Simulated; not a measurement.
# KBr: density of states around the gap, and what it means for S

KBr (space group Pm3̄m, No. 221); a = 3.827 Å. Bands from the unnamed code (LDA, 18 × 18 × 18 k-points) were interpolated to a fine mesh. The curves assume rigid bands and one relaxation time τ for all carriers.

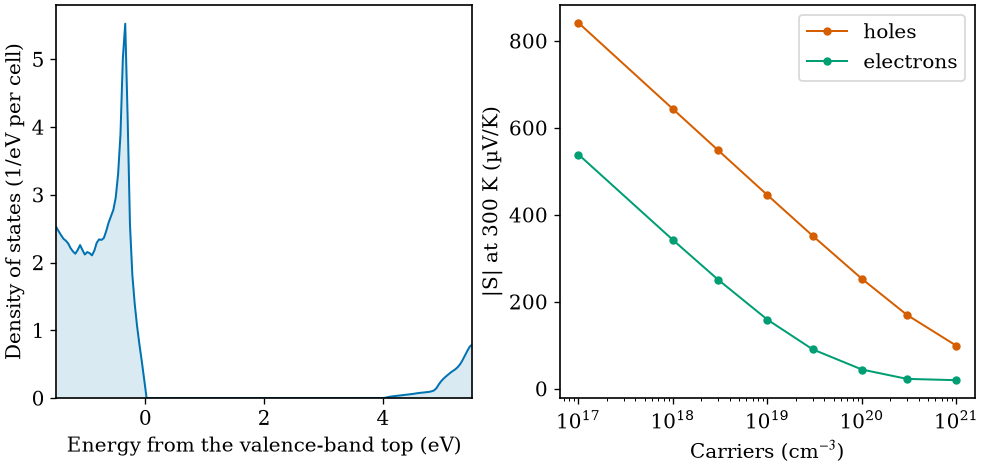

The computed gap is 4.03 eV; gaps from LDA are as a rule too small. Within 0.3 eV of the edges of the gap the cell has 0.40 states below and 0.0079 above, both spins counted. Where an edge holds more states, the same number of carriers leaves the Fermi level further out of the band, so |S| is larger for holes: 253 against 44 µV/K for electrons at 10²⁰ cm⁻³. A crystal with so wide a gap can hardly be doped like this; the curves show what its bands alone would give. The bands have no spin–orbit coupling, which in a crystal with Br shifts and splits the band edges somewhat. This is not the usual form of KBr, which has the space group Fm3̄m.

Measured cost of this study's runs, whether or not they are used above (unnamed code, LDA, KBr, 2 atoms, k-mesh 6×6×6, cutoff 979.6 eV), all on 4 threads of Arm Neoverse V1, shared host:

| run | dense mesh | runs | wall time |
| --- | --- | --- | --- |
| SCF | – | 2 | 0.78 to 0.98 s each |
| SCF, dense-mesh levels and bands, from a saved state | 18×18×18 | 1 | 6 s |
| SCF and states at listed k-points, from a saved state | – | 1 | 5.4 s |
